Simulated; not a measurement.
# The self-interstitial Al_i (6-fold void) in AlN (P6_3mc) at charge +2, part 2 of 2

How does the lattice of AlN (P6_3mc) respond to Al_i (6-fold void) at charge +2, and which states lie at the filling edge? The model is a cell of 72 host atoms with 1 Al put in.

Plane-wave PAW DFT, r2SCAN; relaxation and single points of a defect supercell at fixed charge in a uniform background.

So far: Set-up; Relaxing the atoms, r2SCAN.

### Step 2. Relaxing the atoms, r2SCAN (continued)

Level of this step: plane-wave PAW DFT, r2SCAN; relaxation of all atoms of a defect supercell at fixed charge in a uniform background; PAW set soft_1.

The steps of the relaxation:

```
step  energy less that of the first step (eV)  largest force component (eV/Å)
   1                                   0.0000                         15.9612
   2                                  -8.9967                          6.0632
   3                                 -12.2523                          1.5607
   4                                 -12.8787                          1.1652
   5                                 -13.1245                          0.9322
   6                                 -13.3773                          0.3631
   7                                 -13.4542                          0.6442
   8                                 -13.4813                          0.2296
   9                                 -13.4839                          0.0263
  10                                 -13.4814                          0.0611
  11                                 -13.4842                          0.0088
```

Relaxation step 10 was tried and not accepted.

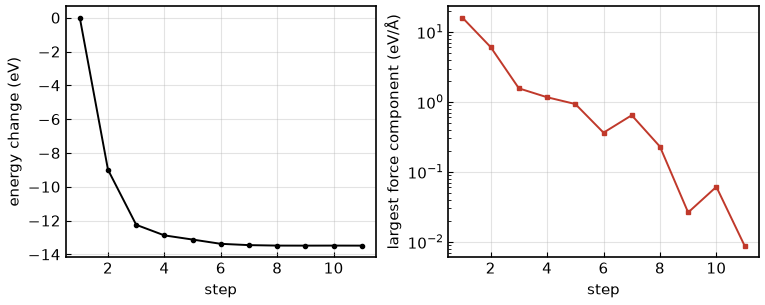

Energy and largest force along the relaxation.

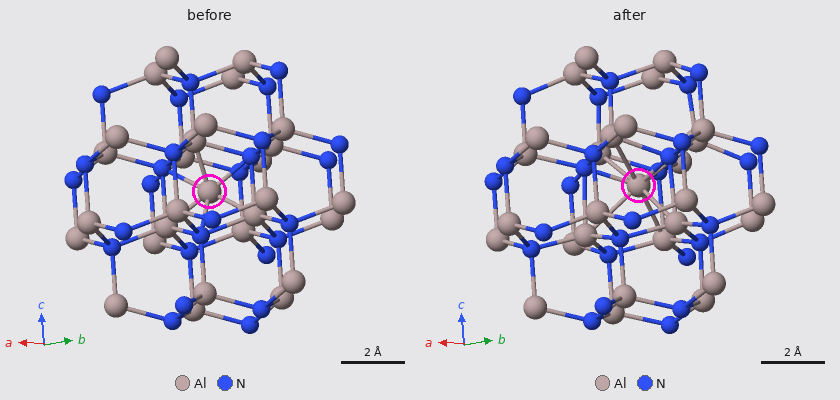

Before and after: the atoms that start within 5 Å of the centre. Al73, which moves most, is ringed if it is among them.

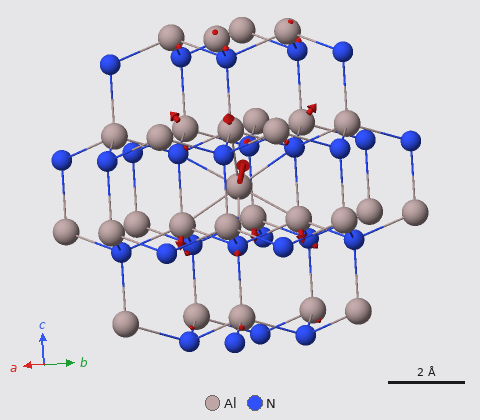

Displacements in the relaxation from the typed sites near the centre, exaggerated, the mean shift taken out; the longest in the cell stands for 0.88 Å.

The atoms that moved most (Å, from the sites as typed, ahead of the random displacement, the mean shift of all atoms taken out):

```
atom      dx      dy      dz  length
Al73  -0.699  -0.406   0.340   0.877
Al65   0.161   0.096   0.177   0.258
Al62   0.045  -0.015  -0.252   0.257
Al70   0.010   0.046  -0.251   0.255
Al38  -0.025  -0.014  -0.251   0.253
Al33   0.008  -0.171   0.177   0.246
Al41  -0.140   0.092   0.176   0.243
 N71   0.062   0.037  -0.075   0.104
```

The largest force component ends at 0.0088 eV/Å, within the tolerance of 0.02 eV/Å. The energy fell by 13.48 eV, counted from the randomly displaced start.

Neighbours of Al73 at the end:

```
atom  distance (Å)
 N60         1.839
 N36         1.840
 N68         1.841
Al62         2.395
Al38         2.395
Al70         2.396
Al41         2.402
Al33         2.402
Al65         2.402
```

### Step 3. Single point

The relaxed structure is kept and the sampling changed to a 2×2×2 shifted mesh. This run also reports how far each state near the gap is spread, and the spin density at the nuclei.

The sampling is now a 2×2×2 shifted mesh.

Contents of qp2_M1.point/input.yaml:

```yaml
crystal:
  checkpoint: "../qp2_M1.relax.run"
  host: checkpoint
total_charge: 2
basis:
  ecutwfc: 500
  xc_grid: 2
hamiltonian:
  xc: r2scan
  pseudopotentials: { kind: paw, paw: { folder: soft_1 } }
kpoints:
  mp_grid: { grid: [2, 2, 2], shift: [0.5, 0.5, 0.5] }
magnetization:
  spin_polarized: true
  initial_magnetization: 1
  spin_locking: { lock_magnetization: hard }
scf:
  occupations: { method: fermi_dirac, width: 0.01 }
  max_iter: 80
output:
  forces: true
  eigenvalues: true
  charged_corrections:
    epsilon: [4.49, 4.49, 4.72]
    static_epsilon: [8.15, 8.15, 9.65]
    defect_position: [0.768304, 0.717485, 0.095]
  eigenstates: { localisation: true }
  populations: true
  efg: {}
checkpoint:
  read: "../qp2_M1.relax.run"
  write: "../qp2_M1.point.run"
  compress: false
  write_wavefunctions: false
  write_every: 100000
```

The run is started by

```
dft run input.yaml --threads 4 --pin off --max-ram 7536MiB --backend cpu --events-out ev --progress --plain --runs-dir out
```

Numbers of over 12 decimals in the logs are rounded to 6 here.

Log:

```text
[...]
crystal.checkpoint: the structure is that of <dir>, a `relax` run, at its step 11: its result, under r2scan at a charge of 2 e; 73 atoms read, 0 with a starting moment; crystal.structure_sha256 for this input is
[...]
Crystal: 73 atoms, lattice volume = 748.907 Å³
Basis set: ecut = 500 eV, 18913 PW (Γ), exchange–correlation on 144×144×150 points (8 copies of the dense FFT grid, shifted against one another)
Bands: 218, of which v1, the nominal top of the filled ones, is band 145 counted from 1 (144 counted from 0)
Symmetry: 1 space group operations
[...]
k-points: 4 of 8 (time reversal used)
[...]
Stability of the state it starts from, as read at its close in the collinear treatment: not read, because the mixer in use, unlike msr1, does not test its closes by its own steps (another_mixer); its run was given moments
Starting moments: Σ|m| = 1 μB on 73 of 73 sites; this step starts from the density that it was given
[...]
SCF iter   9: F=-33978.411844 eV  HF=-33978.411844 eV  |F-HF|=5.09e-10  |Δ(HF+E_count)|=   2.39e-9  Δρ=6.73e-7 (↑6.73e-7 ↓6.60e-7)  dr2=9.64e-9  dr2_τ=8.92e-11  dr2_m=2.05e-10  M=1.000 μB ∫|m|=1.105 μB  ethr=1.23e-11  ⟨swp⟩=3.5  Hψ=4346  notcnv=0
SCF 1 converged in 9 iterations: F = -33978.411844 eV  dr2 = 9.64e-9
[...]
this state was not tested for a lower state beside it, because the mixer in use, unlike msr1, does not test its closes by its own steps (another_mixer; see scf.mixing.algorithm and scf.lower_state_search)
SCF converged after 9 iterations
Magnetization: 1.0000 μB (145.0000 up, 144.0000 down)
Absolute magnetization: 1.1118 μB (∫|ρ↑−ρ↓|, with the PAW one-centre terms)
[...]
Per-site moments (μB) at R_I (Å): [(2.3255685298102096e-5, 0.774660), (0.00015715, 0.777082), (0.000464024, 0.777082), [... 70 left out ...]
Free energy (F): -33978.411844 eV
[...]
Internal energy: -33978.411844 eV  (E = F + TS)
E sigma→0 (E₀):  -33978.411844 eV
Fermi energy:    11.170626 (↑ 11.435177, ↓ 9.445689) eV
[...]
--- Forces (eV/Å), atoms counted from 1 ---
  atom   1  Al     0.02466951    -0.01516819    -0.01575131
  atom   2  Al    -0.02530539     0.01547627    -0.01712117
  [... 33 atoms left out ...]
  atom  36  N      0.02633880     0.03443628    -0.00903261
  [... 2 atoms left out ...]
  atom  39  N      0.02887801     0.00590237     0.03634920
  [... 7 atoms left out ...]
  atom  47  N      0.05005867    -0.03612802     0.02014680
  [... 12 atoms left out ...]
  atom  60  N     -0.06267313     0.04272881     0.02394089
  [... 1 atom left out ...]
  atom  62  Al    -0.03921418     0.01727799    -0.01597369
  [... 2 atoms left out ...]
  atom  65  Al     0.01665259    -0.03012898    -0.01872820
  [... 2 atoms left out ...]
  atom  68  N     -0.02272292    -0.03984262    -0.01386563
  [... 1 atom left out ...]
  atom  70  Al    -0.02645475     0.01450624    -0.02757075
  atom  71  N      0.00377784    -0.02504913     0.03605416
  [... 1 atom left out ...]
  atom  73  Al     0.00465398     0.00204592     0.01203642
  max |Σ_I F_I| component: 4.96e-2 eV/Å
--- PAW observables at the nuclei: V_zz in 10²¹ V/m², potentials from the cell's mean, atoms counted from 1 ---
  [... 70 lines on atoms farther from the defect left out ...]
  atom  36  N  V_zz =    +0.248511   η = 0.1216   by run symmetry: allowed
            electrostatic potential = -515.711034 V   contact ρ = 1411.650596 e/Å³   contact ρ_s (e/Å³): all electrons +0.348416, valence +0.370431
  [... 4 lines on atoms farther from the defect left out ...]
  atom  39  N  V_zz =    +0.520527   η = 0.6336   by run symmetry: allowed
[...]
atom  47  N  V_zz =    +0.537333   η = 0.6173   by run symmetry: allowed
[...]
atom  60  N  V_zz =    +0.220888   η = 0.2049   by run symmetry: allowed
[...]
atom  62  Al V_zz =    +5.448055   η = 0.4452   by run symmetry: allowed
[...]
atom  65  Al V_zz =    -3.970596   η = 0.8934   by run symmetry: allowed
[...]
atom  68  N  V_zz =    +0.251539   η = 0.1243   by run symmetry: allowed
[...]
atom  70  Al V_zz =    +5.450089   η = 0.4210   by run symmetry: allowed
[...]
atom  71  N  V_zz =    +0.522509   η = 0.6374   by run symmetry: allowed
[...]
atom  73  Al V_zz =    -1.664545   η = 0.0237   by run symmetry: allowed
[...]
F Makov-Payne    = n/a  (the rows are of the electrons' constant alone; dft place-levels tells what screens the charge)
[...]
--- Band table (eV; the first three rows and the last of 8) ---
[...]
[... further k-points left out ...]
--- Löwdin populations: 73 sites ---
  site symbol       q [e]    m [muB]
     0     Al      1.8457     0.0006
     1     Al      1.8458     0.0007
  [... 33 atoms left out ...]
    35      N      5.9920     0.0296
  [... 2 atoms left out ...]
    38      N      6.0412     0.0791
  [... 7 atoms left out ...]
    46      N      6.0414     0.0798
  [... 12 atoms left out ...]
    59      N      5.9913     0.0291
  [... 1 atom left out ...]
    61     Al      1.8662     0.0273
  [... 2 atoms left out ...]
    64     Al      1.8379     0.0009
  [... 2 atoms left out ...]
    67      N      5.9920     0.0297
  [... 1 atom left out ...]
    69     Al      1.8667     0.0278
    70      N      6.0414     0.0790
  [... 1 atom left out ...]
    72     Al      2.2369     0.4318
  spilling = 0.008683 (of n_electrons = 289.000000)
```

Elapsed: 6.6 min, on 4 threads of Arm Neoverse N1, shared host; peak memory 4.5 GiB; 24 min of CPU time.

Under r2SCAN at a 2×2×2 shifted mesh the largest force component on this structure is 0.06 eV/Å.

States next to the filling edge at the first k-point, on the run's own zero (eigenstates.tsv). The participation number counts the atoms that a state is spread over, of 73; bands count from 0.

```
spin  band  energy (eV)  occupation  participation  largest share on  share
down   138        6.540        1.00           34.7               N40   0.05
down   139        6.561        1.00           34.9               N48   0.07
down   140        6.735        1.00           39.1                N8   0.05
down   141        6.755        1.00           37.2               N24   0.06
down   142        6.793        1.00           35.5               N48   0.05
down   143        6.898        1.00           42.2                N7   0.04
down   144       12.070        0.00           10.2              Al73   0.27
down   145       12.764        0.00           42.9              Al41   0.06
down   146       12.858        0.00           40.8              Al65   0.06
down   147       13.115        0.00           54.7              Al33   0.05
down   148       13.173        0.00           52.9              Al65   0.04
  up   139        6.547        1.00           34.4               N48   0.07
  up   140        6.718        1.00           39.7               N40   0.05
  up   141        6.738        1.00           36.6               N24   0.06
  up   142        6.784        1.00           35.2               N48   0.05
  up   143        6.886        1.00           41.0                N7   0.04
  up   144       10.372        1.00            7.8              Al73   0.30
  up   145       12.690        0.00           41.9              Al41   0.06
  up   146       12.802        0.00           39.0              Al33   0.06
  up   147       13.055        0.00           54.1              Al33   0.04
  up   148       13.142        0.00           51.6              Al65   0.04
  up   149       13.305        0.00           64.2              Al38   0.03
```

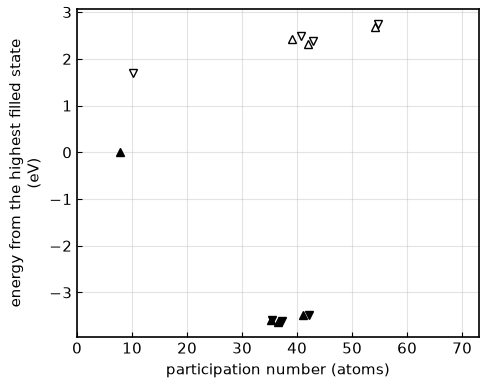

States next to the filling edge at the first k-point: energy against spread. Filled marks are occupied, open marks empty; triangles up and down are the spins.

Under r2SCAN at the first k-point of a 2×2×2 shifted mesh, the highest filled state is spin up, spread over 8 of 73 atoms, and the lowest empty one, 1.70 eV above it, is spin down, spread over 10 of 73 atoms.

Valence electrons by atom (Löwdin), nearest atoms first, with the excess over far atoms of the same element, which can also hold differences between inequivalent host sites (the log counts sites from 0):

```
atom  distance from the centre (Å)  electrons  excess
Al73                          0.88      2.237   0.394
 N68                          1.80      5.992  -0.067
 N60                          1.80      5.991  -0.068
 N71                          1.92      6.041  -0.018
Al70                          1.99      1.867   0.024
Al62                          1.99      1.866   0.024
Al65                          2.08      1.838  -0.005
 N36                          2.72      5.992  -0.067
```

The largest moments in the atoms' spheres: Al73 0.09, N47 0.07, N39 0.07, N71 0.07, N68 0.02, N36 0.02 μB.

Isotropic hyperfine couplings from the contact spin densities (Fermi contact term with core polarisation, no dipolar part), the largest:

```
atom  isotope  distance from the centre (Å)  contact spin density (e/Å³)  A (MHz)
Al73     27Al                          0.88                         6.32   1091.8
 N47      14N                          2.86                        0.707     33.8
 N39      14N                          2.85                        0.704     33.7
 N71      14N                          1.92                        0.703     33.7
 N68      14N                          1.80                        0.349     16.7
 N36      14N                          2.72                        0.348     16.7
 N60      14N                          1.80                        0.341     16.3
Al38     27Al                          2.89                      -0.0770    -13.3
Al70     27Al                          1.99                      -0.0770    -13.3
Al62     27Al                          1.99                      -0.0758    -13.1
```

From the caveats of place-levels on the r2SCAN run of this state at a 2×2×2 shifted mesh, each cut to its opening words:

- charge +2 (1 μB): it parts from the run at its places by a charge that spreads by about 1.9 Å along one vector (1.4 Å or more is wide), by its potential at epsilon [4.49, 4.49, [...]
- charge +2 (1 μB): the far atoms show a dipole or second moment of the defect's charge, for which the correction takes or leaves out 0.067 eV: further moments aren't read, and [...]
- charge +2 (1 μB): its displacements don't fall off away from the defect: farther atoms stand 0.026 Å off the host's places
- charge +2 (1 μB): flagged: stability check not made

### Step 4. Outcome

| Item | Value |
| --- | --- |
| charge | +2 |
| total moment | 1.00 μB, locked in the input |
| energy gained in the first finished relaxation of this state as set up | 13.48 eV, from the start as set up |
| largest displacement from the places given at the start | 0.88 Å |
| neighbours of Al73 | N 1.84, N 1.84, N 1.84, Al 2.39, Al 2.40, Al 2.40, Al 2.40, Al 2.40, Al 2.40 Å |
| correction by place-levels, image charge and alignment (r2SCAN) | 1.40 eV |
| highest filled state at the first k-point | spin up, spread over 8 of 73 atoms |
| lowest empty state at the first k-point | 1.70 eV above it, spin down, spread over 10 of 73 atoms |
| largest contact hyperfine coupling | 1092 MHz (27Al, Al73) |

In words: At charge +2 the cell relaxes by 13.48 eV from its start (a figure that depends in part on that start) in its first finished relaxation; after the last one (r2SCAN) atoms stand up to 0.88 Å from the places given at the start; at the first k-point the highest filled state is spread over 8 of 73 atoms and the lowest empty one lies 1.70 eV above it. place-levels (r2SCAN) holds charge +2 at 1 μB, and puts (+3/+2) at 2.97 eV and (+2/+1) at 3.12 eV above the valence top, with a gap of 4.88 eV. The energy fell by 13.484 eV from the randomly displaced start; against the sites as typed, Al73 ends farthest off, by 0.88 Å, once the mean shift is taken out. Al73 ends 0.88 Å from where it was put, so the defect's name tells the start alone. Against a neutral run at the same places, place-levels reads the difference in charge as wide (1.92 Å where it is widest against the cell, wide from 1.40 Å); the carrier so read can be that of either run. Keep in mind: r2SCAN makes the gap too small and tends to spread out bound carriers.

[Logs are printed without paths, hosts, clocks, repeated set-up lines and the standing remarks that a program may print on its own settings, such as how far it seeks lower states.]

[Hosts, paths, dates, database ids (printed as entryN), source tags and the programs' standing remarks are cut or masked in the printed files.]

[A defect's name tells the site on which it was built; relaxed atoms can leave that site.]

[For some hosts the program warned that the k-mesh of the response run may be too coarse for force constants and the static dielectric constant; such warnings are not shown here.]
